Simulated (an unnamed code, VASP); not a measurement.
## SnS2 in two plane-wave programs

Aim: how closely do two programs agree when they are given the same cell, functional and k mesh?

Main program and level: unnamed code; plane waves, with VASP 6.6.1 beside it; band structure at PBE0.

**1. The structure**

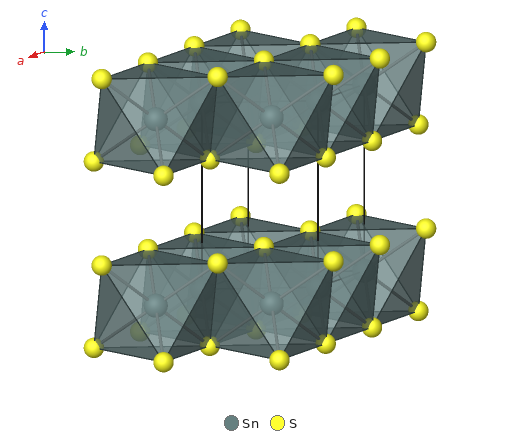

Start, viewed slightly off an axis; tin teal, sulfur yellow. 2×1×1 cells are drawn. Some periodic images of atoms are drawn too.

Coordinates:

```cif
data_structure
_symmetry_space_group_name_H-M 'P 1'
_symmetry_Int_Tables_number 1
_cell_length_a 3.6456
_cell_length_b 3.6456
_cell_length_c 5.8934
_cell_angle_alpha 90.000
_cell_angle_beta 90.000
_cell_angle_gamma 120.000
_cell_volume 67.83
loop_
_atom_site_label
_atom_site_type_symbol
_atom_site_fract_x
_atom_site_fract_y
_atom_site_fract_z
_atom_site_occupancy
Sn1 Sn 0.00000 0.00000 0.00000 1
S2 S 0.66667 0.33333 0.75161 1
S3 S 0.33333 0.66667 0.24839 1
```

**2. The unnamed code: band structure, PBE0**

The unnamed code runs on its default PAW (the set named soft_2) files.

The same path points are solved in both programs, so levels can be compared one by one.

input.yaml

```yaml
crystal:
  lattice:
    - [3.6455999082, 0.0, 0.0]
    - [-1.8227999541, 3.1571821325, 0.0]
    - [0.0, 0.0, 5.8934]
  atoms:
    - { symbol: Sn, position: [0.0, 0.0, 0.0] }
    - { symbol: S, position: [0.6666666667, 0.3333333333, 0.751612321] }
    - { symbol: S, position: [0.3333333333, 0.6666666667, 0.248387679] }
hamiltonian:
  xc: pbe0
  pseudopotentials: { kind: paw }
kpoints:
  mp_grid: { grid: [5, 5, 3] }
  band_path:
    path:
      - [0.0, 0.0, 0.0]
      - [0.44444, 0.0, 0.0]
      - [0.38889, 0.22222, 0.0]
      - [0.18519, 0.18519, 0.0]
      - [0.07407, 0.07407, 0.0]
      - [0.0, 0.0, 0.11111]
      - [0.0, 0.0, 0.5]
      - [0.44444, 0.0, 0.5]
      - [0.38889, 0.22222, 0.5]
      - [0.18519, 0.18519, 0.5]
      - [0.5, 0.0, 0.38889]
      - [0.5, 0.0, 0.33333]
      - [0.33333, 0.33333, 0.0]
      - [0.33333, 0.33333, 0.5]
    npoints: 1
scf:
  occupations: { method: gaussian, width: 0.03 }
  n_extra_bands: 7
output:
  forces: true
  stress: true
  eigenvalues: true
```

Run with:

```sh
$ dft run input.yaml --threads 4 --pin off --max-ram 9216MiB --backend cpu --events-out ev --progress --plain --runs-dir out
```

Numbers of over 12 decimals in the logs are rounded to 6 here.

Output:

```text
Warning: output.stress: scf.convergence.dr2_threshold = 1e-7 eV (the SCF's general default) is looser than the 3e-10 eV advised for a printed stress (1e-10 eV for each atom of the cell: 3). What an SCF threshold leaves in a stress goes as its square root, and in the free energy as the threshold itself, and one threshold admits the most on a small cell: [figures from the program's tests cut] Set scf.convergence.dr2_threshold to 3e-10 eV or tighter. The threshold is an SCF's pass mark: one that does not reach it within its budget of iterations ends unconverged, or closes short of it on a stop that the run arms, and scf.convergence.dr2_threshold's page says what that costs each kind of run
Warning: output.stress: scf.exx.energy_threshold = 1e-6 eV is looser than the 3e-8 eV advised for a stress under a hybrid functional (1e-8 eV for each atom of the cell: 3). Every SCF of the exchange loop can meet its threshold on dr2 while the loop round them stops early: no threshold on dr2 bounds what that leaves in the stress. Set scf.exx.energy_threshold to 3e-8 eV or tighter. The threshold is the loop's pass mark: a loop that does not reach it within its budget of cycles ends unconverged, and scf.exx.energy_threshold's page has the law
scf.n_extra_bands = 7 over 13 filled bands (N_el = 26.0): the run solves 20 bands
Engine: dft, aarch64-unknown-linux-gnu
Pseudopotentials: kind: paw
Pseudopotential: Sn, paw, valence charge 14, recommended cutoff 420 eV (normal), Sn.paw
Pseudopotential: S, paw, valence charge 6, recommended cutoff 420 eV (normal), S.paw
Functional definition: PBE0
  parameter a = 0.25
  parameter kappa = 0.804
  parameter beta = 0.066725
  exchange = (1 - a)*pbe_x(kappa = kappa, mu = beta*pi^2/3) + a*exact_x
  correlation = pbe_c(beta = beta)
Crystal: 3 atoms, lattice volume = 67.832 Å³
Basis set: ecut = 420 eV, 1315 PW (Γ), exchange–correlation on 50×50×80 points (8 copies of the dense FFT grid, shifted against one another)
Bands: 20, of which v1, the nominal top of the filled ones, is band 13 counted from 1 (12 counted from 0)
Symmetry: 12 space group operations
Space group: P-3m1 (ITA 164), of the structure as read, at distance tolerance 4.1e-5 Å
k-points: 12 of 75
Non-local potential: Sn, projectors of the file, l = 0: 2, l = 1: 2, l = 2: 2, l = 3: 2
Non-local potential: S, projectors of the file, l = 0: 2, l = 1: 2, l = 2: 2
PAW form: soft (Blöchl's): semilocal exchange-correlation on the pseudo side does not see the compensation charge
PAW frozen core: Sn, regenerated for the run's functional, and the local potential with it (the file was generated under x = pbe(κ = 0.804, μ = 0.219515), c = pbe(β = 0.066725))
PAW frozen core: S, regenerated for the run's functional, and the local potential with it (the file was generated under x = pbe(κ = 0.804, μ = 0.219515), c = pbe(β = 0.066725))
PAW one-centre angular grid: Sn, 590 points (default); XC on 64 Gauss nodes
PAW one-centre angular grid: S, 110 points (default); XC on 64 Gauss nodes
Initial density: superposition of atomic densities (neutral atoms: chi_scale 0, normalization atom), corrected by the library's trained network
Initial wavefunctions: pseudopotential atomic-orbital guess
Functional: x = pbe(κ = 0.804, μ = 0.219515), c = pbe(β = 0.066725), warm-up for x = 0.75 pbe(κ = 0.804, μ = 0.219515) + 0.25 exact, c = pbe(β = 0.066725)
SCF iter   1: F=—  HF=-7829.384339 eV  |F-HF|=—  |Δ(HF+E_count)|=         —  Δρ=1.27e-3  dr2=1.21e-3  ethr=1.77e-3  ⟨swp⟩=13.2  Hψ=1284  notcnv=0
preconditioner: auto → none  [insulator: Δε(μ)=1.476 eV  Ē_g=17.791 eV  σ=0.030 eV  W_gap=1.00  n_scr=22 (ndim 8)  ℏωp=23.0 eV  f_vac=0.024  D(μ)=0.00/eV (n_scr^D=0)]
SCF iter   2: F=—  HF=-7829.384643 eV  |F-HF|=—  |Δ(HF+E_count)|=   3.04e-4  Δρ=6.82e-4  dr2=4.10e-4  ethr=4.64e-6  ⟨swp⟩=4.8  Hψ=771  notcnv=0  defer=3
SCF iter   3: F=-7829.384731 eV  HF=-7829.384661 eV  |F-HF|=6.94e-5  |Δ(HF+E_count)|=   1.81e-5  Δρ=4.17e-4  dr2=6.59e-5  ethr=1.58e-6  ⟨swp⟩=3.2  Hψ=453  notcnv=0  defer=2
SCF 1 stopped early in 3 iterations: F = -7829.384731 eV  dr2 = 6.59e-5
  greatest PAW one-centre occupation: 0.993 electrons in one spin orbital (limit 2), on the Sn atom at site 0 (counted from 0), in its partial waves of l = 2
Initial density: handed on by an earlier stage of this run
Initial wavefunctions: those handed on with the density
Functional: x = 0.75 pbe(κ = 0.804, μ = 0.219515) + 0.25 exact, c = pbe(β = 0.066725)
Frozen-core exchange: fock
SCF iter   1: F=—  HF=-7834.272149 eV  |F-HF|=—  |Δ(HF+E_count)|=         —  Δρ=6.08e-3  dr2=1.81e-2  ethr=2.53e-6  ⟨swp⟩=8.7  Hψ=1249  notcnv=0
preconditioner: auto → none  [insulator: Δε(μ)=3.055 eV  Ē_g=20.668 eV  σ=0.030 eV  W_gap=1.00  n_scr=22 (ndim 8)  ℏωp=23.0 eV  f_vac=0.025  D(μ)=0.00/eV (n_scr^D=0)]
SCF iter   2: F=—  HF=-7834.267600 eV  |F-HF|=—  |Δ(HF+E_count)|=   4.55e-3  Δρ=2.72e-3  dr2=5.19e-3  ethr=2.53e-6  ⟨swp⟩=4.0  Hψ=758  notcnv=0
SCF iter   3: F=—  HF=-7834.279879 eV  |F-HF|=—  |Δ(HF+E_count)|=   1.23e-2  Δρ=1.88e-3  dr2=2.50e-3  ethr=2.53e-6  ⟨swp⟩=4.0  Hψ=790  notcnv=0
iter 4 solved again at ethr=1.38e-7 eV; its pass at ethr=2.53e-6 eV (dr2=3.60e-5 eV) is discarded
SCF iter   4: F=—  HF=-7834.279191 eV  |F-HF|=—  |Δ(HF+E_count)|=   6.89e-4  Δρ=2.28e-4  dr2=1.19e-4  ethr=1.38e-7  ⟨swp⟩=3.3  Hψ=889  notcnv=0
SCF iter   5: F=—  HF=-7834.279546 eV  |F-HF|=—  |Δ(HF+E_count)|=   3.55e-4  Δρ=2.09e-4  dr2=5.72e-5  ethr=1.37e-7  ⟨swp⟩=4.0  Hψ=582  notcnv=0
SCF iter   6: F=-7834.279530 eV  HF=-7834.279533 eV  |F-HF|=2.22e-6  |Δ(HF+E_count)|=   1.38e-5  Δρ=4.23e-5  dr2=4.40e-6  ethr=1.37e-7  ⟨swp⟩=3.4  Hψ=453  notcnv=0
SCF 2 stopped early in 6 iterations: F = -7834.279530 eV  dr2 = 4.40e-6
  Residual-converged pass: ⟨swp⟩=4.7  Hψ=659  notcnv=0  max |occ|·‖R‖ = 6.2e-6 eV (tolerance 6.7e-6 eV)  dr2=4.58e-6  dr2_onsite=3.47e-8  max |Δocc| = 0.0e0
hybrid outer 1: dexx = +1.494e-2 eV, tail = 4.71e-5 eV
Frozen-core exchange: fock
SCF iter   1: F=—  HF=-7834.279405 eV  |F-HF|=—  |Δ(HF+E_count)|=         —  Δρ=2.46e-5  dr2=6.66e-7  ethr=9.06e-7  ⟨swp⟩=4.9  Hψ=637  notcnv=0
preconditioner: auto → none  [insulator: Δε(μ)=3.090 eV  Ē_g=20.724 eV  σ=0.030 eV  W_gap=1.00  n_scr=22 (ndim 8)  ℏωp=23.0 eV  f_vac=0.025  D(μ)=0.00/eV (n_scr^D=0)]
SCF iter   2: F=—  HF=-7834.279405 eV  |F-HF|=—  |Δ(HF+E_count)|=   6.50e-7  Δρ=1.42e-5  dr2=1.02e-7  ethr=2.28e-9  ⟨swp⟩=4.2  Hψ=597  notcnv=0
SCF iter   3: F=—  HF=-7834.279405 eV  |F-HF|=—  |Δ(HF+E_count)|=   1.88e-8  Δρ=5.80e-6  dr2=1.40e-8  ethr=2.98e-10  ⟨swp⟩=3.6  Hψ=476  notcnv=0  defer=1
SCF iter   4: F=—  HF=-7834.279405 eV  |F-HF|=—  |Δ(HF+E_count)|=   4.38e-8  Δρ=1.76e-6  dr2=8.29e-9  ethr=2.96e-11  ⟨swp⟩=4.5  Hψ=696  notcnv=0  defer=3
SCF iter   5: F=-7834.279405 eV  HF=-7834.279405 eV  |F-HF|=1.82e-11  |Δ(HF+E_count)|=   2.53e-9  Δρ=2.53e-7  dr2=1.22e-10  ethr=2.96e-11  ⟨swp⟩=3.1  Hψ=444  notcnv=0
SCF 3 converged in 5 iterations: F = -7834.279405 eV  dr2 = 1.22e-10
  Residual-converged pass: ⟨swp⟩=4.0  Hψ=587  notcnv=0  max |occ|·‖R‖ = 5.4e-7 eV (tolerance 5.4e-7 eV)  dr2=1.18e-10  dr2_onsite=5.60e-12  max |Δocc| = 0.0e0
hybrid outer 2: dexx = +5.894e-7 eV, tail = 7.79e-9 eV, Δε = 1.98e-3 eV (about 4.44e-5 eV left of the loop's levels), ΔF = 7.23e-3 eV/Å (tail 7.57e-4)
NSCF: frozen V_eff on 14 k-points
hybrid SCF converged: 2 outer / 11 inner (+3 warm-up), last move |dexx| = 5.89e-7 eV, tail = 7.79e-9 eV
Stability not checked: this state was not tested for a lower state beside it, because the functional holds exact exchange (a hybrid, or Hartree-Fock), whose exchange loop this test does not read (fock_operator; see scf.lower_state_search)
Free energy (F): -7834.279405 eV
Frozen-core exchange: fock
Harris-Foulkes:  -7834.279405 eV  (|F-HF|=1.82e-11)
Internal energy: -7834.279405 eV  (E = F + TS)
E sigma→0 (E₀):  -7834.279405 eV
Fermi energy:    7.059922 eV
--- Per-component energies (eV) ---
  E_band       = -172.341903
  E_kinetic    = 400.188228
  E_local      = -1593.239894  (includes V_loc(G=0)·N_el)
  E_nonlocal   = 26.027961
  E_hartree    = 846.640617
  E_xc         = -440.536852
  E_vxc        = -207.788365  (∫ρ·V_xc dr)
  E_exx        = -69.904008  (= α·E_x^exact, valence–valence)
  E_paw        = -5413.953893  (= ΣΔE_a)
  E_vpaw       = -351.002994  (= ΣTr[D̂ρ^β])
  E_aug_tail   = 0.000002  (compensation charges beyond the density's cutoff)
  E_ewald      = -1589.598902
  E_core_change = 0.097335  (= ΣΔE_core)
  E_smearing   = -0.000000  (= −TS)
  E_closure    = 0.000000  (closes the sum)
  Σ components = -7834.279405   (vs F -7834.279405, Δ=0.00e0)
--- Forces (eV/Å), atoms counted from 1 ---
  atom   1  Sn     0.00000000    -0.00000000     0.00000000
  atom   2  S      0.00000000    -0.00000000     0.25458949
  atom   3  S      0.00000000     0.00000000    -0.25458949
  max |Σ_I F_I| component: 2.59e-31 eV/Å
--- Stress (GPa, compression-positive) ---
        0.817329       0.000000       0.000000
        0.000000       0.817329       0.000000
        0.000000       0.000000       0.429096
  P = ⅓ Tr σ = 0.6879 GPa (6.879 kbar)
--- Band table (eV; the first three rows and the last of 12) ---
  k-point 0: bands = [... 9 lower, 4.8519, 5.1967, 5.1967, 5.5149, 9.1507, 10.8510, 12.8216, 12.8216, ... 3 higher]
  k-point 1: bands = [... 9 lower, 4.7768, 4.7768, 5.3078, 5.3078, 10.1121, 10.9216, 12.6078, 12.6078, ... 3 higher]
  k-point 2: bands = [... 9 lower, 3.7240, 3.8065, 5.4271, 5.4537, 10.1150, 11.8549, 13.2628, 13.5173, ... 3 higher]
  k-point 11: bands = [... 9 lower, 1.5662, 2.5328, 4.6000, 5.0929, 9.7473, 12.8967, 13.4081, 14.2807, ... 3 higher]
```

Elapsed: 72 s, on 4 threads of Arm Neoverse N1, shared host; peak memory 1 GiB; 4.5 min of CPU time.

**3. VASP: band structure, PBE0**

The same cell, functional, mesh and smearing now go to VASP, with its own data sets and cutoff.

Lines of VASP's logs that name or quote its potential files are left out.

INCAR

```
SYSTEM = SnS2
PREC = Accurate
ENCUT = 350
EDIFF = 1E-06
NELM = 100
ISMEAR = 0
SIGMA = 0.03
LREAL = .FALSE.
ALGO = Normal
LHFCALC = .TRUE.
AEXX = 0.25
GGA = PE
LASPH = .TRUE.
NBANDS = 19
PRECFOCK = Fast
HFRCUT = -1
LORBIT = 11
LWAVE = .FALSE.
LCHARG = .FALSE.
KPAR = 4
```

POSCAR

```
SnS2
1.0
    3.6455999082      0.0000000000      0.0000000000
   -1.8227999541      3.1571821325      0.0000000000
    0.0000000000      0.0000000000      5.8934000000
Sn S
1 2
Direct
    0.0000000000      0.0000000000      0.0000000000
    0.6666666667      0.3333333333      0.7516123210
    0.3333333333      0.6666666667      0.2483876790
```

KPOINTS

```
Automatic mesh
0
Gamma
5 5 3
0 0 0
```

KPOINTS_OPT

```
Line mode
10
Line-mode
Reciprocal
  0.00000000   0.00000000   0.00000000 GAMMA
  0.50000000   0.00000000   0.00000000 M

  0.50000000   0.00000000   0.00000000 M
  0.33333333   0.33333333   0.00000000 K

  0.33333333   0.33333333   0.00000000 K
  0.00000000   0.00000000   0.00000000 GAMMA

  0.00000000   0.00000000   0.00000000 GAMMA
  0.00000000   0.00000000   0.50000000 A

  0.00000000   0.00000000   0.50000000 A
  0.50000000   0.00000000   0.50000000 L

  0.50000000   0.00000000   0.50000000 L
  0.33333333   0.33333333   0.50000000 H

  0.33333333   0.33333333   0.50000000 H
  0.00000000   0.00000000   0.50000000 A

  0.50000000   0.00000000   0.50000000 L
  0.50000000   0.00000000   0.00000000 M

  0.33333333   0.33333333   0.00000000 K
  0.33333333   0.33333333   0.50000000 H
```

PAW data sets: Sn_d and S (PBE family, release 64).

Run with:

```sh
$ mpirun -np 4 vasp_std
```

Output:

```text
[banner, memory and clock lines left out]
running    4 mpi-ranks, on    1 nodes
 distrk:  each k-point on    1 cores,    4 groups
 distr:  one band on    1 cores,    1 groups

 POSCAR found type information on POSCAR SnS
 POSCAR found :  2 types and       3 ions
 LDA part: xc-table for (Slater+PW92), standard interpolation
 found WAVECAR, reading the header
 POSCAR, INCAR and KPOINTS ok, starting setup
 FFT: planning ... GRIDC
 FFT: planning ... GRID_SOFT
 FFT: planning ... GRID
 HFRCUT set to (new)   10.669295
 reading WAVECAR
 the WAVECAR file was read successfully
 initial charge from wavefunction
 entering main loop
       N       E                     dE             d eps       ncg     rms          rms(c)
DAV:   1    -0.176907705600E+02   -0.17691E+02   -0.15841E+00   544   0.141E+01    0.277E+00
DAV:   2    -0.177166800830E+02   -0.25910E-01   -0.12046E-01   501   0.180E+00    0.206E+00
DAV:   3    -0.177109769959E+02    0.57031E-02   -0.14313E-02   677   0.899E-01    0.134E+00
DAV:   4    -0.177100760786E+02    0.90092E-03   -0.36271E-03   516   0.454E-01    0.822E-01
DAV:   5    -0.177098160602E+02    0.26002E-03   -0.48424E-04   538   0.231E-01    0.490E-01
DAV:   6    -0.177096919657E+02    0.12409E-03   -0.14551E-04   618   0.135E-01    0.274E-01
DAV:   7    -0.177096633769E+02    0.28589E-04   -0.63918E-05   580   0.663E-02    0.148E-01
DAV:   8    -0.177096564920E+02    0.68849E-05   -0.87259E-06   599   0.235E-02    0.845E-02
DAV:   9    -0.177096542668E+02    0.22252E-05   -0.17242E-06   472   0.117E-02    0.485E-02
DAV:  10    -0.177096538852E+02    0.38161E-06   -0.10520E-06   391   0.851E-03
   1 F= -.17709654E+02 E0= -.17709654E+02  d E =-.169876E-15
 Start KPOINTS_OPT (optional k-point list driver)
k-point batch [1-12\90]
       N       E                     dE             ncg
DAV:   1     0.189820737095E+03   -0.48875E+04      486
DAV:   2    -0.227702148001E+04   -0.24668E+04      502
DAV:   3    -0.258018488484E+04   -0.30316E+03      531
DAV:   4    -0.259447809111E+04   -0.14293E+02      545
DAV:   5    -0.259483381863E+04   -0.35573E+00      682
DAV:   6    -0.259483997284E+04   -0.61542E-02      629
DAV:   7    -0.259484006039E+04   -0.87553E-04      689
DAV:   8    -0.259484006132E+04   -0.92839E-06      495
[...]
k-point batch [85-90\90]
       N       E                     dE             ncg
DAV:   1     0.434657979906E+04   -0.51167E+04      256
DAV:   2     0.318085548063E+04   -0.11657E+04      253
DAV:   3     0.304934935474E+04   -0.13151E+03      267
DAV:   4     0.304465289115E+04   -0.46965E+01      309
DAV:   5     0.304454219820E+04   -0.11069E+00      341
DAV:   6     0.304453996008E+04   -0.22381E-02      328
DAV:   7     0.304453993284E+04   -0.27239E-04      344
DAV:   8     0.304453993258E+04   -0.25854E-06      264
```

(Continued in part 2 of 2.)

[Lines on the potential files, build, host, timing and source positions are cut from VASP's logs without a mark.]

[Logs are printed without paths, hosts, clocks, repeated set-up lines and the standing remarks that a program may print on its own settings, such as how far it seeks lower states.]

[Hosts, paths, dates, database ids (printed as entryN), source tags and the programs' standing remarks are cut or masked in the printed files.]
